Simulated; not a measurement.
# Mo_Si in Si3N4 (P6_3/m), charge +1

How does the lattice of Si3N4 (P6_3/m) respond to Mo_Si at charge +1, and which states lie at the filling edge? The model is a cell of 126 host atoms with 1 Si taken out and 1 Mo put in.

Method: plane-wave PAW DFT, PBEsol; relaxation and single points of a defect supercell at fixed charge in a uniform background.

## 1. Starting point

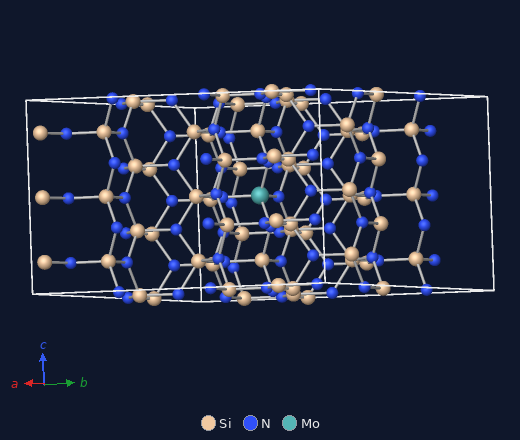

The cell as given, slightly off an axis (silicon light orange, nitrogen blue, molybdenum teal). Some periodic images of atoms are drawn too.

The cell holds 126 atoms: 53 Si, 72 N and 1 Mo. Its edges and angles: a = 13.206 Å, b = 13.206 Å, c = 8.731 Å, α = 90.0°, β = 90.0°, γ = 120.0°. It derives from Si3N4 (space group P6_3/m). Nearest the centre at fractional (0.353, 0.473, 0.583): Mo44 at 0.00 Å, N62 at 1.73 Å, N113 at 1.74 Å, N71 at 1.74 Å, N67 at 1.74 Å, Si86 at 2.91 Å, Si2 at 2.91 Å, Si56 at 3.00 Å. The cell carries charge +1.

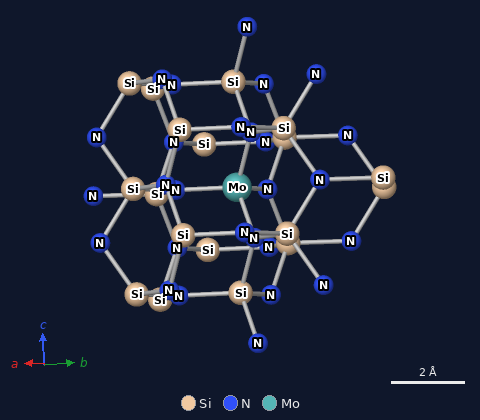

The atoms within 5 Å of the centre.

The host's dielectric constants go in as inputs: (4.29, 4.29, 4.37) for the electrons alone, (8.29, 8.29, 8.25) with the ions, from a response run on this crystal (DFPT, PBEsol) at that run's own cell.

The cell's shortest repeat is 8.7 Å.

The total moment is held at 1 μB.

## 2. Geometry, PBEsol

Each atom starts 0.05 Å or so off its site in a random direction: a symmetric start keeps its symmetry, and would miss off-centre moves and Jahn–Teller distortions. Forces are taken at one point at (¼, ¼, ¼). The cell holds 1 electron fewer than the neutral one, with a uniform background that keeps it neutral on the whole. The electron count is odd, so at least one spin is unpaired; this run locks the moment at 1 μB.

File qp1_M1.relax/input.yaml:

```yaml
crystal:
  lattice:
    - [11.43668588, 6.60297367, 0.0]
    - [-11.43668588, 6.60297367, 0.0]
    - [0.0, 0.0, 8.73076733]
  atoms:
    - { symbol: Si, position: [0.01950046, 0.80655545, 0.25] }
    - { symbol: Si, position: [0.3528338, 0.47322211, 0.25] }
    - { symbol: Si, position: [0.68616713, 0.13988878, 0.25] }
    - { symbol: Si, position: [0.21294502, 0.01950046, 0.08333333] }
    - { symbol: Si, position: [0.54627835, 0.68616713, 0.08333333] }
    - { symbol: Si, position: [0.87961168, 0.3528338, 0.08333333] }
    - { symbol: Si, position: [0.13988878, 0.45372165, 0.08333333] }
    - { symbol: Si, position: [0.47322211, 0.12038832, 0.08333333] }
    - { symbol: Si, position: [0.80655545, 0.78705498, 0.08333333] }
    - { symbol: Si, position: [0.19344455, 0.21294502, 0.25] }
    - { symbol: Si, position: [0.52677789, 0.87961168, 0.25] }
    - { symbol: Si, position: [0.86011122, 0.54627835, 0.25] }
    - { symbol: Si, position: [0.12038832, 0.6471662, 0.25] }
    - { symbol: Si, position: [0.45372165, 0.31383287, 0.25] }
    - { symbol: Si, position: [0.78705498, 0.98049954, 0.25] }
    - { symbol: Si, position: [0.31383287, 0.86011122, 0.08333333] }
    - { symbol: Si, position: [0.6471662, 0.52677789, 0.08333333] }
    - { symbol: Si, position: [0.98049954, 0.19344455, 0.08333333] }
    - { symbol: "N", position: [0.0, 0.66666667, 0.25] }
    - { symbol: "N", position: [0.33333333, 0.33333333, 0.25] }
    - { symbol: "N", position: [0.66666667, 0.0, 0.25] }
    - { symbol: "N", position: [0.0, 0.33333333, 0.08333333] }
    - { symbol: "N", position: [0.33333333, 0.0, 0.08333333] }
    - { symbol: "N", position: [0.66666667, 0.66666667, 0.08333333] }
    - { symbol: "N", position: [0.21345843, 0.45653274, 0.25] }
    - { symbol: "N", position: [0.54679176, 0.12319941, 0.25] }
    - { symbol: "N", position: [0.8801251, 0.78986608, 0.25] }
    - { symbol: "N", position: [0.09025902, 0.8801251, 0.08333333] }
    - { symbol: "N", position: [0.42359235, 0.54679176, 0.08333333] }
    - { symbol: "N", position: [0.75692569, 0.21345843, 0.08333333] }
    - { symbol: "N", position: [0.12319941, 0.57640765, 0.08333333] }
    - { symbol: "N", position: [0.45653274, 0.24307431, 0.08333333] }
    - { symbol: "N", position: [0.78986608, 0.90974098, 0.08333333] }
    - { symbol: "N", position: [0.21013392, 0.09025902, 0.25] }
    - { symbol: "N", position: [0.54346726, 0.75692569, 0.25] }
    - { symbol: "N", position: [0.87680059, 0.42359235, 0.25] }
    - { symbol: "N", position: [0.1198749, 0.21013392, 0.08333333] }
    - { symbol: "N", position: [0.45320824, 0.87680059, 0.08333333] }
    - { symbol: "N", position: [0.78654157, 0.54346726, 0.08333333] }
    - { symbol: "N", position: [0.24307431, 0.78654157, 0.25] }
    - { symbol: "N", position: [0.57640765, 0.45320824, 0.25] }
    - { symbol: "N", position: [0.90974098, 0.1198749, 0.25] }
    - { symbol: Si, position: [0.01950046, 0.80655545, 0.58333333] }
    - { symbol: Mo, position: [0.3528338, 0.47322211, 0.58333333], spin: 1.0 }
    - { symbol: Si, position: [0.68616713, 0.13988878, 0.58333333] }
    - { symbol: Si, position: [0.21294502, 0.01950046, 0.41666667] }
    - { symbol: Si, position: [0.54627835, 0.68616713, 0.41666667] }
    - { symbol: Si, position: [0.87961168, 0.3528338, 0.41666667] }
    - { symbol: Si, position: [0.13988878, 0.45372165, 0.41666667] }
    - { symbol: Si, position: [0.47322211, 0.12038832, 0.41666667] }
    - { symbol: Si, position: [0.80655545, 0.78705498, 0.41666667] }
    - { symbol: Si, position: [0.19344455, 0.21294502, 0.58333333] }
    - { symbol: Si, position: [0.52677789, 0.87961168, 0.58333333] }
    - { symbol: Si, position: [0.86011122, 0.54627835, 0.58333333] }
    - { symbol: Si, position: [0.12038832, 0.6471662, 0.58333333] }
    - { symbol: Si, position: [0.45372165, 0.31383287, 0.58333333] }
    - { symbol: Si, position: [0.78705498, 0.98049954, 0.58333333] }
    - { symbol: Si, position: [0.31383287, 0.86011122, 0.41666667] }
    - { symbol: Si, position: [0.6471662, 0.52677789, 0.41666667] }
    - { symbol: Si, position: [0.98049954, 0.19344455, 0.41666667] }
    - { symbol: "N", position: [0.0, 0.66666667, 0.58333333] }
    - { symbol: "N", position: [0.33333333, 0.33333333, 0.58333333] }
    - { symbol: "N", position: [0.66666667, 0.0, 0.58333333] }
    - { symbol: "N", position: [0.0, 0.33333333, 0.41666667] }
    - { symbol: "N", position: [0.33333333, 0.0, 0.41666667] }
    - { symbol: "N", position: [0.66666667, 0.66666667, 0.41666667] }
    - { symbol: "N", position: [0.21345843, 0.45653274, 0.58333333] }
    - { symbol: "N", position: [0.54679176, 0.12319941, 0.58333333] }
    - { symbol: "N", position: [0.8801251, 0.78986608, 0.58333333] }
    - { symbol: "N", position: [0.09025902, 0.8801251, 0.41666667] }
    - { symbol: "N", position: [0.42359235, 0.54679176, 0.41666667] }
    - { symbol: "N", position: [0.75692569, 0.21345843, 0.41666667] }
    - { symbol: "N", position: [0.12319941, 0.57640765, 0.41666667] }
    - { symbol: "N", position: [0.45653274, 0.24307431, 0.41666667] }
    - { symbol: "N", position: [0.78986608, 0.90974098, 0.41666667] }
    - { symbol: "N", position: [0.21013392, 0.09025902, 0.58333333] }
    - { symbol: "N", position: [0.54346726, 0.75692569, 0.58333333] }
    - { symbol: "N", position: [0.87680059, 0.42359235, 0.58333333] }
    - { symbol: "N", position: [0.1198749, 0.21013392, 0.41666667] }
    - { symbol: "N", position: [0.45320824, 0.87680059, 0.41666667] }
    - { symbol: "N", position: [0.78654157, 0.54346726, 0.41666667] }
    - { symbol: "N", position: [0.24307431, 0.78654157, 0.58333333] }
    - { symbol: "N", position: [0.57640765, 0.45320824, 0.58333333] }
    - { symbol: "N", position: [0.90974098, 0.1198749, 0.58333333] }
    - { symbol: Si, position: [0.01950046, 0.80655545, 0.91666667] }
    - { symbol: Si, position: [0.3528338, 0.47322211, 0.91666667] }
    - { symbol: Si, position: [0.68616713, 0.13988878, 0.91666667] }
    - { symbol: Si, position: [0.21294502, 0.01950046, 0.75] }
    - { symbol: Si, position: [0.54627835, 0.68616713, 0.75] }
    - { symbol: Si, position: [0.87961168, 0.3528338, 0.75] }
    - { symbol: Si, position: [0.13988878, 0.45372165, 0.75] }
    - { symbol: Si, position: [0.47322211, 0.12038832, 0.75] }
    - { symbol: Si, position: [0.80655545, 0.78705498, 0.75] }
    - { symbol: Si, position: [0.19344455, 0.21294502, 0.91666667] }
    - { symbol: Si, position: [0.52677789, 0.87961168, 0.91666667] }
    - { symbol: Si, position: [0.86011122, 0.54627835, 0.91666667] }
    - { symbol: Si, position: [0.12038832, 0.6471662, 0.91666667] }
    - { symbol: Si, position: [0.45372165, 0.31383287, 0.91666667] }
    - { symbol: Si, position: [0.78705498, 0.98049954, 0.91666667] }
    - { symbol: Si, position: [0.31383287, 0.86011122, 0.75] }
    - { symbol: Si, position: [0.6471662, 0.52677789, 0.75] }
    - { symbol: Si, position: [0.98049954, 0.19344455, 0.75] }
    - { symbol: "N", position: [0.0, 0.66666667, 0.91666667] }
    - { symbol: "N", position: [0.33333333, 0.33333333, 0.91666667] }
    - { symbol: "N", position: [0.66666667, 0.0, 0.91666667] }
    - { symbol: "N", position: [0.0, 0.33333333, 0.75] }
    - { symbol: "N", position: [0.33333333, 0.0, 0.75] }
    - { symbol: "N", position: [0.66666667, 0.66666667, 0.75] }
    - { symbol: "N", position: [0.21345843, 0.45653274, 0.91666667] }
    - { symbol: "N", position: [0.54679176, 0.12319941, 0.91666667] }
    - { symbol: "N", position: [0.8801251, 0.78986608, 0.91666667] }
    - { symbol: "N", position: [0.09025902, 0.8801251, 0.75] }
    - { symbol: "N", position: [0.42359235, 0.54679176, 0.75] }
    - { symbol: "N", position: [0.75692569, 0.21345843, 0.75] }
    - { symbol: "N", position: [0.12319941, 0.57640765, 0.75] }
    - { symbol: "N", position: [0.45653274, 0.24307431, 0.75] }
    - { symbol: "N", position: [0.78986608, 0.90974098, 0.75] }
    - { symbol: "N", position: [0.21013392, 0.09025902, 0.91666667] }
    - { symbol: "N", position: [0.54346726, 0.75692569, 0.91666667] }
    - { symbol: "N", position: [0.87680059, 0.42359235, 0.91666667] }
    - { symbol: "N", position: [0.1198749, 0.21013392, 0.75] }
    - { symbol: "N", position: [0.45320824, 0.87680059, 0.75] }
    - { symbol: "N", position: [0.78654157, 0.54346726, 0.75] }
    - { symbol: "N", position: [0.24307431, 0.78654157, 0.91666667] }
    - { symbol: "N", position: [0.57640765, 0.45320824, 0.91666667] }
    - { symbol: "N", position: [0.90974098, 0.1198749, 0.91666667] }
  host:
    repeats: [1, 1, 3]
    atoms:
      - { symbol: Si, position: [0.01950046, 0.80655545, 0.75] }
      - { symbol: Si, position: [0.3528338, 0.47322211, 0.75] }
      # ... 40 more atoms of the perfect host
total_charge: 1
basis:
  ecutwfc: 420
  xc_grid: 2
hamiltonian:
  xc: pbesol
  pseudopotentials: { kind: paw, paw: { folder: soft_1 }, xc_functional: pbe }
kpoints:
  mp_grid: { grid: [1, 1, 1], shift: [0.25, 0.25, 0.25] }
magnetization:
  spin_polarized: true
  initial_magnetization: 1
  spin_locking: { lock_magnetization: hard }
scf:
  occupations: { method: fixed }
  max_iter: 80
output:
  forces: true
  charged_corrections:
    epsilon: [4.29, 4.29, 4.37]
    static_epsilon: [8.29, 8.29, 8.25]
    defect_position: [0.352834, 0.473222, 0.583333]
relax:
  f_tol: 0.02
  max_steps: 80
  random_displacement: { amplitude: 0.05, seed: 1935 }
checkpoint:
  write: "../qp1_M1.relax.run"
  compress: false
  write_wavefunctions: true
  write_every: 100000
```

The run is started by

```console
$ dft run input.yaml --threads 4 --pin off --max-ram 15073MiB --backend cpu --events-out ev --progress --plain --runs-dir out
```

Numbers of over 12 decimals in the logs are rounded to 6 here.

The log of the run:

```text
[... repeated set-up lines and file paths are left out, and long positions are rounded to six places ...]
Engine: dft, x86_64-unknown-linux-gnu
Pseudopotentials: kind: paw
Pseudopotential: Si, paw, valence charge 4, recommended cutoff 420 eV (normal), soft_1/Si.paw
Pseudopotential: N, paw, valence charge 5, recommended cutoff 420 eV (normal), soft_1/N.paw
Pseudopotential: Mo, paw, valence charge 14, recommended cutoff 420 eV (normal), soft_1/Mo.paw
Functional definition: PBEsol
  exchange = pbesol_x
  correlation = pbesol_c
Crystal: 126 atoms, lattice volume = 1318.628 Å³
Basis set: ecut = 420 eV, 25805 PW (Γ), exchange–correlation on 180×180×120 points (8 copies of the dense FFT grid, shifted against one another)
Bands: 419, of which v1, the nominal top of the filled ones, is band 293 counted from 1 (292 counted from 0)
Symmetry: 1 space group operations
k-points: 1
Non-local potential: Si, projectors of the file, l = 0: 2, l = 1: 2, l = 2: 1
Non-local potential: N, projectors of the file, l = 0: 2, l = 1: 2, l = 2: 1
Non-local potential: Mo, projectors of the file, l = 0: 3, l = 1: 2, l = 2: 2, l = 3: 1
PAW form: soft (Blöchl's): semilocal exchange-correlation on the pseudo side does not see the compensation charge
PAW frozen core: Si, regenerated for the run's functional, and the local potential with it (the file was generated under x = pbe(κ = 0.804, μ = 0.219515), c = pbe(β = 0.066725))
PAW frozen core: N, regenerated for the run's functional, and the local potential with it (the file was generated under x = pbe(κ = 0.804, μ = 0.219515), c = pbe(β = 0.066725))
PAW frozen core: Mo, regenerated for the run's functional, and the local potential with it (the file was generated under x = pbe(κ = 0.804, μ = 0.219515), c = pbe(β = 0.066725))
PAW one-centre angular grid: Si, 110 points (default); XC on 64 Gauss nodes
PAW one-centre angular grid: N, 110 points (default); XC on 64 Gauss nodes
PAW one-centre angular grid: Mo, 590 points (default); XC on 64 Gauss nodes
Initial density: superposition of atomic densities (chi_scale 0.1, normalization cell, long waves kept (reshape's long-wave potential 0.09 eV rms))
Starting moments: Σ|m| = 1 μB on 1 of 126 sites
Initial wavefunctions: pseudopotential atomic-orbital guess
Functional: x = pbesol(κ = 0.804, μ = 0.123457), c = pbesol(β = 0.046)
SCF iter   1: F=—  HF=-65338.503367 eV  |F-HF|=—  |Δ(HF+E_count)|=         —  Δρ=7.59e-2 (↑7.59e-2 ↓7.56e-2)  dr2=3.17e2  dr2_m=2.19e-1  M=1.000 μB ∫|m|=1.056 μB  β_m=0.30  ethr=3.10e-3  ⟨swp⟩=6.0  Hψ=3317  notcnv=0  defer=246
preconditioner: auto → Resta (q_TF=auto, 2.383 Å⁻¹)  ε∞=3.6  [insulator: Δε(μ)=0.557 eV  Ē_g=15.290 eV  n_scr=282 (ndim 8)  ℏωp=24.6 eV  f_vac=0.011  ε∞_Penn≈3.6]
spin=Collinear: Resta preconditioning applied to the charge; magnetization (m = ρ↑ − ρ↓) channel mixes plain (no charge-response kernel on spin).
SCF iter   2: F=—  HF=-65261.847673 eV  |F-HF|=—  |Δ(HF+E_count)|=    7.67e1  Δρ=3.84e-2 (↑3.84e-2 ↓3.83e-2)  dr2=7.87e1  dr2_m=1.06e-1  M=1.000 μB ∫|m|=1.075 μB  β_m=0.44  ethr=3.10e-3  ⟨swp⟩=3.0  Hψ=1443  notcnv=0  defer=249
SCF iter   3: F=—  HF=-65239.602738 eV  |F-HF|=—  |Δ(HF+E_count)|=    2.22e1  Δρ=1.43e-2 (↑1.42e-2 ↓1.43e-2)  dr2=5.53e0  dr2_m=1.86e-2  M=1.000 μB ∫|m|=1.148 μB  β_m=0.67  ethr=3.10e-3  ⟨swp⟩=3.0  Hψ=1300  notcnv=0  defer=249
SCF iter   4: F=—  HF=-65238.750772 eV  |F-HF|=—  |Δ(HF+E_count)|=   8.52e-1  Δρ=3.28e-3 (↑3.26e-3 ↓3.28e-3)  dr2=6.93e-1  dr2_m=4.68e-4  M=1.000 μB ∫|m|=1.163 μB  β_m=0.59  ethr=9.46e-4  ⟨swp⟩=2.5  Hψ=1132  notcnv=0  defer=249
SCF iter   5: F=—  HF=-65238.665507 eV  |F-HF|=—  |Δ(HF+E_count)|=   8.53e-2  Δρ=9.39e-4 (↑9.27e-4 ↓9.39e-4)  dr2=6.15e-2  dr2_m=5.42e-5  M=1.000 μB ∫|m|=1.098 μB  β_m=0.79  ethr=1.18e-4  ⟨swp⟩=3.0  Hψ=1186  notcnv=0  defer=249
[...]
Stability checked in part: among states of this total moment the steps that led to this state did not find it unstable. No probe was made; neither looks for a lower state of another moment (fixed_total_moment; see scf.lower_state_search)
Magnetization: 1.0000 μB (293.0000 up, 292.0000 down)
Absolute magnetization: 1.1249 μB (∫|ρ↑−ρ↓|, with the PAW one-centre terms)
Spin contamination: 0.0035 ħ² per cell (⟨S²⟩ above its minimum at these occupations)
Per-site moments (μB) at R_I (Å): [(9.427381765581616e-6, 0.713408), (0.00428904, 0.705263), (3.228739747036417e-5, 0.712712), [... 123 left out ...]
Free energy (F): -65245.653740 eV
Harris-Foulkes:  -65245.653740 eV  (|F-HF|=1.19e-9)
Internal energy: -65245.653740 eV  (E = F + TS)
E sigma→0 (E₀):  -65245.653740 eV
Fermi energy:    9.289110 (↑ 9.289110, ↓ 8.044784) eV
--- Per-component energies (eV) ---
  E_band       = 303.607572
  E_kinetic    = 12321.392029
  E_local      = -19990.897266  (includes V_loc(G=0)·N_el)
  E_nonlocal   = 3801.199872
  E_hartree    = 7110.041540
  E_xc         = -7484.074485
  E_vxc        = -8290.913558  (∫ρ·V_xc dr)
  E_paw        = -38451.384953  (= ΣΔE_a)
  E_vpaw       = -1757.323700  (= ΣTr[D̂ρ^β])
  E_aug_tail   = 0.064633  (compensation charges beyond the density's cutoff)
  E_ewald      = -22555.900242
  E_core_change = 3.905132  (= ΣΔE_core)
  E_smearing   = -0.000000  (= −TS)
  E_closure    = 0.000000  (closes the sum)
  E_deformation_potential = 16.428515  (in the stress; not in F)
  Σ components = -65245.653740   (vs F -65245.653740, Δ=0.00e0)
--- Forces (eV/Å), atoms counted from 1 ---
  atom   1  Si     0.00089504     0.00153614    -0.00024042
  atom   2  Si     0.00132059    -0.00272665     0.00159532
  [... 41 atoms left out ...]
  atom  44  Mo     0.00801671    -0.00422136    -0.00010416
  [... 7 atoms left out ...]
  atom  52  Si    -0.00824545    -0.00513975     0.00034569
  [... 3 atoms left out ...]
  atom  56  Si    -0.00121128     0.00349903     0.00023170
  [... 5 atoms left out ...]
  atom  62  N     -0.00122124     0.00224524     0.00018466
  [... 4 atoms left out ...]
  atom  67  N     -0.00490012    -0.00428212    -0.00022015
  [... 3 atoms left out ...]
  atom  71  N      0.00037553     0.00616528    -0.00388386
  [... 14 atoms left out ...]
  atom  86  Si     0.00112755    -0.00222671    -0.00187225
  [... 2 atoms left out ...]
  atom  89  Si    -0.00012420    -0.00407832    -0.00142267
  [... 23 atoms left out ...]
  atom 113  N      0.00024170     0.00642436     0.00471050
  [... 13 atoms left out ...]
  max |Σ_I F_I| component: 4.88e-5 eV/Å
--- Charged-cell corrections in eV (Makov–Payne, q = +1.000 e, ε = [8.290, 8.290, 8.250]) ---
  F (periodic)     = -65245.653740  (uncorrected; the corrections below are reported, never added to it)
  E_corr1          = +0.218289  (monopole, q²α_M/2ε̄L, of the cell on which ε is isotropic)
  F Makov-Payne    = -65245.435451  (F + E_corr1; no measured alignment; for a localised charge, not one spread in a band: unchecked)
  no potential alignment in this run, which stands beside a crystal: run the host's input off dft write-host-input, and read the two finished runs by dft place-levels (neither reads a slab, a wire or a sheet, whose cell leaves a vacuum)
--- Band table (eV) ---
  k-point 0 ↑: bands = ["-53.2245", "-27.7015", "-27.4729", "-27.4196", [... 411 left out ...] "17.2722", "17.2948", "17.3183", "17.3347"]
  k-point 0 ↓: bands = ["-52.7405", "-27.3723", "-27.0427", "-26.6205", [... 411 left out ...] "17.2754", "17.2975", "17.3214", "17.3385"]
--- Relaxed structure (7 steps of the walk, 7 accepted, 0 SCFs on fresh bases) ---
  F+E_penalty+E_count = -65245.65374011 eV   max|allowed force component| = 8.245e-3 eV/Å
  atoms:
    - { symbol: Si, position: [0.019169, 0.805757, 0.249321] }
    - { symbol: Si, position: [0.350564, 0.471324, 0.242617] }
    [... 41 atoms left out ...]
    - { symbol: Mo, position: [0.366030, 0.478192, 0.583182] }
    [... 7 atoms left out ...]
    - { symbol: Si, position: [0.187755, 0.205011, 0.583238] }
    [... 3 atoms left out ...]
    - { symbol: Si, position: [0.456924, 0.309690, 0.583218] }
    [... 5 atoms left out ...]
    - { symbol: N, position: [0.331679, 0.321173, 0.583253] }
    [... 4 atoms left out ...]
    - { symbol: N, position: [0.211370, 0.459368, 0.583247] }
    [... 3 atoms left out ...]
    - { symbol: N, position: [0.431109, 0.553239, 0.397903] }
    [... 14 atoms left out ...]
    - { symbol: Si, position: [0.350541, 0.471317, 0.923803] }
    [... 2 atoms left out ...]
    - { symbol: Si, position: [0.553871, 0.694109, 0.753343] }
    [... 23 atoms left out ...]
    - { symbol: N, position: [0.431051, 0.553230, 0.768501] }
    [... 13 atoms left out ...]
[key lines of the parts left out:]
SCF converged after 6 iterations
```

Run time: 8.6 min. Hardware: 4 threads of Intel Xeon Platinum 8259CL at 2.50GHz (Skylake/Cascade Lake), shared host; peak memory 5.7 GiB.

[end of part 1 of 2]

[Logs are printed without paths, hosts, clocks, repeated set-up lines and the standing remarks that a program may print on its own settings, such as how far it seeks lower states.]

[Hosts, paths, dates, database ids (printed as entryN), source tags and the programs' standing remarks are cut or masked in the printed files.]

[A defect's name tells the site on which it was built; relaxed atoms can leave that site.]

[For some hosts the program warned that the k-mesh of the response run may be too coarse for force constants and the static dielectric constant; such warnings are not shown here.]
